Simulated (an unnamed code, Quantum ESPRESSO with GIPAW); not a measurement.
# CH2O2: NMR parameters from first principles, part 2 of 2

The task is to compute NMR shifts of CH2O2 site by site and to simulate its spectra.

Quantum ESPRESSO with GIPAW; PBEsol.

So far. Step 3 (GIPAW: job nmr): In this run the largest span is that of O(2) (site symmetry 1), with principal values -333.2, -131.2 and 246.4 ppm. On O(1) the least shielded direction lies 5° off its short bond to H.

## Step 4: Electric field gradients

Level of this step: DFT, PBEsol, plane-wave PAW, default files, scalar-relativistic, field gradients (unnamed code).

2H and 17O have a quadrupole moment, which couples to the field gradient and broadens the lines. The gradient is a property of the ground-state density and needs no response; it is taken from a second code that counts the whole PAW charge. C_Q = eQV_zz/h, with Q = 0.00285783 barn for 2H, -0.02558 barn for 17O.

This step: DFT, PBEsol, plane-wave PAW, default files (PAW set soft_2), scalar-relativistic, field gradients (unnamed code), on the same atoms.

Input file input.yaml:

```yaml
crystal:
  lattice:
    - [9.056346, 0.0, 0.0]
    - [0.0, 3.492439, 0.0]
    - [0.0, 0.0, 7.42051]
  atoms:
    - { symbol: O, position: [0.1500178744, 0.2796732979, 0.0644911497] }
    - { symbol: O, position: [0.8499821256, 0.7203267021, 0.5644911497] }
    - { symbol: O, position: [0.3499821256, 0.7796732979, 0.5644911497] }
    - { symbol: O, position: [0.6500178744, 0.2203267021, 0.0644911497] }
    - { symbol: O, position: [0.9219155294, 0.1008425417, 0.1244740428] }
    - { symbol: O, position: [0.0780844706, 0.8991574583, 0.6244740428] }
    - { symbol: O, position: [0.5780844706, 0.6008425417, 0.6244740428] }
    - { symbol: O, position: [0.4219155294, 0.3991574583, 0.1244740428] }
    - { symbol: C, position: [0.0460533923, 0.1832704896, 0.1786667053] }
    - { symbol: C, position: [0.9539466077, 0.8167295104, 0.6786667053] }
    - { symbol: C, position: [0.4539466077, 0.6832704896, 0.6786667053] }
    - { symbol: C, position: [0.5460533923, 0.3167295104, 0.1786667053] }
    - { symbol: H, position: [0.2513448573, 0.3243888466, 0.119423871] }
    - { symbol: H, position: [0.7486551427, 0.6756111534, 0.619423871] }
    - { symbol: H, position: [0.2486551427, 0.8243888466, 0.619423871] }
    - { symbol: H, position: [0.7513448573, 0.1756111534, 0.119423871] }
    - { symbol: H, position: [0.9240360876, 0.825094051, 0.8239552312] }
    - { symbol: H, position: [0.0759639124, 0.174905949, 0.3239552312] }
    - { symbol: H, position: [0.5759639124, 0.325094051, 0.3239552312] }
    - { symbol: H, position: [0.4240360876, 0.674905949, 0.8239552312] }
kpoints:
  mp_grid: { grid: [2, 5, 3] }
scf:
  occupations: { method: fixed }
hamiltonian:
  xc: pbesol
  pseudopotentials: { kind: paw, frozen_core: stored }
output:
  forces: false
  stress: false
  efg: { quadrupole_moments_barn: { O: -0.02558, H: 0.00285783 } }
  write_density: true
  write_potential: true
  elf: true
  volumetric_format: npy
```

The run is started by

```bash
dft run input.yaml --threads 4 --pin off --max-ram 16384MiB --backend cpu --events-out ev --progress --plain --runs-dir out
```

Output:

```text
[... set-up, SCF cycles and energies left out ...]
--- PAW observables at the nuclei: V_zz in 10²¹ V/m², potentials from the cell's mean, atoms counted from 1 ---
  atom   1  O  V_zz =   +12.003727   η = 0.0962   by run symmetry: allowed   C_q = -7.4246 MHz
  atom   2  O  V_zz =   +12.003727   η = 0.0962   by run symmetry: allowed   C_q = -7.4246 MHz
  atom   3  O  V_zz =   +12.003727   η = 0.0962   by run symmetry: allowed   C_q = -7.4246 MHz
  atom   4  O  V_zz =   +12.003727   η = 0.0962   by run symmetry: allowed   C_q = -7.4246 MHz
  atom   5  O  V_zz =   -14.910142   η = 0.1980   by run symmetry: allowed   C_q = +9.2222 MHz
  atom   6  O  V_zz =   -14.910142   η = 0.1980   by run symmetry: allowed   C_q = +9.2222 MHz
  atom   7  O  V_zz =   -14.910142   η = 0.1980   by run symmetry: allowed   C_q = +9.2222 MHz
  atom   8  O  V_zz =   -14.910142   η = 0.1980   by run symmetry: allowed   C_q = +9.2222 MHz
  atom   9  C  V_zz =    +3.796001   η = 0.8604   by run symmetry: allowed
  atom  10  C  V_zz =    +3.796001   η = 0.8604   by run symmetry: allowed
  atom  11  C  V_zz =    +3.796001   η = 0.8604   by run symmetry: allowed
  atom  12  C  V_zz =    +3.796001   η = 0.8604   by run symmetry: allowed
  atom  13  H  V_zz =    +2.504739   η = 0.0926   by run symmetry: allowed   C_q = +0.1731 MHz
  atom  14  H  V_zz =    +2.504739   η = 0.0926   by run symmetry: allowed   C_q = +0.1731 MHz
  atom  15  H  V_zz =    +2.504739   η = 0.0926   by run symmetry: allowed   C_q = +0.1731 MHz
  atom  16  H  V_zz =    +2.504739   η = 0.0926   by run symmetry: allowed   C_q = +0.1731 MHz
  atom  17  H  V_zz =    +2.362945   η = 0.0480   by run symmetry: allowed   C_q = +0.1633 MHz
  atom  18  H  V_zz =    +2.362945   η = 0.0480   by run symmetry: allowed   C_q = +0.1633 MHz
  atom  19  H  V_zz =    +2.362945   η = 0.0480   by run symmetry: allowed   C_q = +0.1633 MHz
  atom  20  H  V_zz =    +2.362945   η = 0.0480   by run symmetry: allowed   C_q = +0.1633 MHz
--- Band table (eV; the first three rows and the last of 12) ---
  k-point 0: bands = ["-22.6857", "-22.6456", "-22.4393", "-22.4106", "-20.5838", "-20.5746", "-20.1117", "-20.1064", "-11.3527", "-11.2894", "-9.9405", "-9.9296", "-9.4284", "-9.1288", "-8.9228", "-8.6397", "-6.8514", "-6.7390", "-6.1913", "-6.1526", "-5.5418", "-5.4989", "-5.3716", "-5.3337", "-4.3858", "-4.1420", "-3.8332", "-3.2591", "-2.7484", "-2.7000", "-2.5861", "-2.4600", "-2.0294", "-1.9759", "-1.4567", "-1.4286", "3.8161", "3.8475", "4.0579", "4.1408", "5.3197", "5.9469", "6.0456", "6.8492", "7.2313", "7.4190", "7.6176", "8.7270", "9.1823", "9.2620", "9.7649", "9.9853", "10.4290", "10.7204", "11.3836", "11.6640"]
  k-point 1: bands = ["-22.6757", "-22.6557", "-22.4321", "-22.4178", "-20.5816", "-20.5770", "-20.1104", "-20.1077", "-11.3352", "-11.3037", "-9.9382", "-9.9331", "-9.3108", "-9.0596", "-9.0191", "-8.7756", "-6.8108", "-6.7563", "-6.1827", "-6.1637", "-5.5355", "-5.5133", "-5.3617", "-5.3428", "-4.3496", "-4.2260", "-3.6732", "-3.3865", "-2.7449", "-2.7202", "-2.5192", "-2.4678", "-1.8758", "-1.8448", "-1.5761", "-1.5736", "3.8136", "3.8309", "4.0819", "4.1211", "5.3739", "5.6431", "6.0833", "6.6344", "7.5597", "7.6113", "7.6720", "8.7234", "9.1381", "9.2062", "9.8396", "9.9548", "10.6166", "10.8323", "11.1244", "11.5587"]
  k-point 2: bands = ["-22.6561", "-22.6234", "-22.4124", "-22.3890", "-20.5709", "-20.5636", "-20.1042", "-20.0999", "-11.3281", "-11.2776", "-9.9304", "-9.9178", "-9.3525", "-9.0828", "-8.8788", "-8.6282", "-6.8274", "-6.7314", "-6.1813", "-6.1424", "-5.8837", "-5.8544", "-5.6826", "-5.6450", "-4.3333", "-4.1603", "-3.7134", "-3.3191", "-2.8696", "-2.8678", "-2.5780", "-2.5183", "-1.9822", "-1.9697", "-1.4426", "-1.4339", "3.5857", "3.5958", "3.8735", "3.9268", "5.7927", "6.3072", "6.5454", "7.3329", "7.5805", "7.8627", "8.0094", "8.9890", "9.2692", "9.6439", "9.9620", "10.2534", "10.5579", "10.9171", "10.9436", "11.2053"]
  k-point 11: bands = ["-22.4949", "-22.4942", "-22.4848", "-22.4841", "-20.3135", "-20.3133", "-20.3113", "-20.3111", "-10.7482", "-10.7210", "-10.7193", "-10.6922", "-8.8916", "-8.8659", "-8.7568", "-8.7287", "-6.4481", "-6.4326", "-6.4259", "-6.4216", "-6.2492", "-6.2366", "-6.2030", "-6.1947", "-3.8991", "-3.8251", "-3.8231", "-3.7647", "-2.9242", "-2.9101", "-2.9015", "-2.8800", "-1.8240", "-1.7878", "-1.5882", "-1.5602", "3.2813", "3.3835", "3.3943", "3.5054", "7.1526", "7.1677", "7.3999", "7.5983", "8.6863", "8.7671", "8.8309", "8.9423", "9.3026", "9.3286", "9.5707", "9.6866", "10.5098", "10.7281", "10.7789", "11.2083"]

[the lines on potentials at the nuclei are left out]
```

It took 3.5 s on 4 threads of Arm Neoverse V2, shared host; peak memory 0.58 GiB.

Among nuclei of half-integer spin the second-order effect is largest for 17O on O(2) (spin 5/2, C_Q 9.22 MHz): at 9.4 T it moves the centre of gravity of the MAS line by -175 ppm from δ_iso, and by a quarter of that at twice the field, by δ_Q = −(3/40)(C_Q/ν0)²(1 + η²/3)[I(I+1) − 3/4]/[I²(2I−1)²] × 10⁶ ppm with ν0 = 54.3 MHz.

## Step 5: From shieldings to shifts

Spectra are read against a reference compound, and shifts rise as shieldings fall. A slope other than one corrects for the functional's tendency to overstate or understate differences of shielding. For ¹H and ⁷Li, with little paramagnetic shielding, slope and scatter come mostly from geometry, vibration and the shape term.

Shifts follow from reference lines fitted to measured solids with this functional and these files. 13C: δ = (162.2 − σ), zero at TMS, fitted to 6 measured values, from C, KHCO3, Li2CO3, MgCO3, Na2CO3 and SiC, with a scatter of 0.77 ppm r.m.s., on σ without the shape term; 1H: δ = (29.71 − σ) / 1.204, zero at TMS, fitted to 11 measured values, from Ca(BH4)2, Ca(OH)2, CsH2PO4, LiBH4, LiH, MgH2, NaH, NaOH and NH4H2PO4, with a scatter of 0.61 ppm r.m.s., with σ taken with the shape term of a sphere (4.7 ppm here). Kinds of site that fitted badly were split off after the misses were seen, so the scatter is that of the points kept.

Covalently bonded atoms count as neighbours within 1.18 times the sum of their radii. Otherwise a cation's neighbours lie within 1.2 times its shortest bond (1.3 for large cations, each anion's radius taken off where they differ), and an anion's are the cations that count it.

| site | atom no. | atoms in cell | surroundings | bonds (Å) | δ_iso (ppm) | C_Q (MHz) | η_Q |
| --- | --- | --- | --- | --- | --- | --- | --- |
| O(1) | 1 | 4 | hydroxyl | 1.02 to 1.31 | - | -7.42 | 0.10 |
| O(2) | 5 | 4 | bound to C | 1.228 | - | 9.22 | 0.20 |
| C | 9 | 4 | CO2H | 1.11 to 1.31 | 166.4 | - | - |
| H(1) | 13 | 4 | bound to O, H bond to O at 1.57 Å | 1.016 | 11.34 | 0.173 | 0.09 |
| H(2) | 17 | 4 | bound to C | 1.112 | 7.14 | 0.163 | 0.05 |

By surroundings the O shieldings are 1-coordinate: -72.6; hydroxyl: 34.6 ppm. The 2 H sites spread over 5.05 ppm in shielding, from H(1) (least shielded) to H(2).

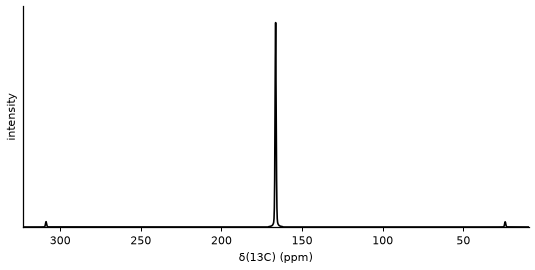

Simulated spectrum: 13C MAS at 25 kHz, 16.4 T (175.6 MHz), lines broadened by 0.8 ppm; rigid lattice, with dipolar and J couplings left out. Lines over 1.5 % of the strongest (ppm: area): 308.8: 0.03, 166.4: 1.00, 24.1: 0.03. Spinning sidebands lie 142.4 ppm apart.

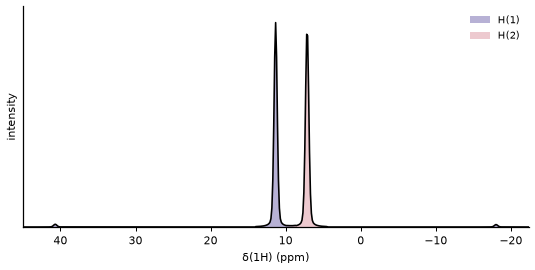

Simulated spectrum: 1H MAS at 25 kHz, 20 T (851.5 MHz), lines broadened by 0.5 ppm; rigid lattice, with dipolar and J couplings left out. Lines over 1.5 % of the strongest (ppm: area): 11.34: 0.97, 7.14: 1.00.

At this broadening the 2 isotropic lines are resolved; in a real sample the residual dipolar coupling among these abundant spins may hide that.

## Step 6: Other settings and structures

Each row names what was changed: another functional shows how far the paramagnetic term hangs on the exchange-correlation form.

Changes of σ_iso (ppm) against the run above (PBEsol, cutoffs 55 and 330 Ry, mesh 2×5×3).

```csv
run,f-sum miss,O(1),O(2),C,H(1),H(2)
LDA,0.0085,-10.6,-12.5,-6.3,-0.39,-0.30
```

## Step 7: Results

```json
{
  "13C shift": "166.4 ppm",
  "1H shift": "11.34, 7.14 ppm",
  "2H size of C_Q": "0.173, 0.163 MHz",
  "17O shielding without shape term": "-72.6, 34.6 ppm",
  "17O size of C_Q": "9.22, 7.42 MHz"
}
```

What this shows: 13C has one site (CO2H), with isotropic shift 166.4 ppm. 1H has 2 sites, in the ratio 1:1: H(1) (bound to O, H bond to O at 1.57 Å) at a shift of 11.34 and H(2) (bound to C) at a shift of 7.14 ppm. A finer mesh and a higher cutoff were not carried through on these files. The largest change with the functional is 12.5 ppm in absolute shielding; part of that drops out once each functional has its own reference line. Hydrogen's values are less sure: spans of ¹H carry errors of some ppm on PAW files, the bulk susceptibility matters on its narrow scale, and it is treated as a fixed classical nucleus at 0 K. In PBE checks against another PAW code, field gradients made this way came out (cores as stored) 4 to 9 % larger on O (three silicas and corundum) and 6 % smaller on Al (corundum alone). This build of gipaw.x prints that it is not audited and that its numbers are no references by themselves. It also reports spline_ps as false although the input sets it; why was not traced. The field gradients use PAW files made for PBE. pw.x warned of eigenvalues not converged in some cycles of 1 ground-state run, which then met the threshold.

[Banner, clock, file and message-heading lines were taken out of the pw.x and gipaw.x logs.]

[Logs are printed without paths, hosts, clocks, repeated set-up lines and the standing remarks that a program may print on its own settings, such as how far it seeks lower states.]

[Hosts, paths, dates, database ids (printed as entryN), source tags and the programs' standing remarks are cut or masked in the printed files.]

[Where no reference line passes its bar on scatter, no shift is given, so a measured shift of this compound may stand uncompared.]

[This study's Quantum ESPRESSO runs used a patched development version (8.0dev).]
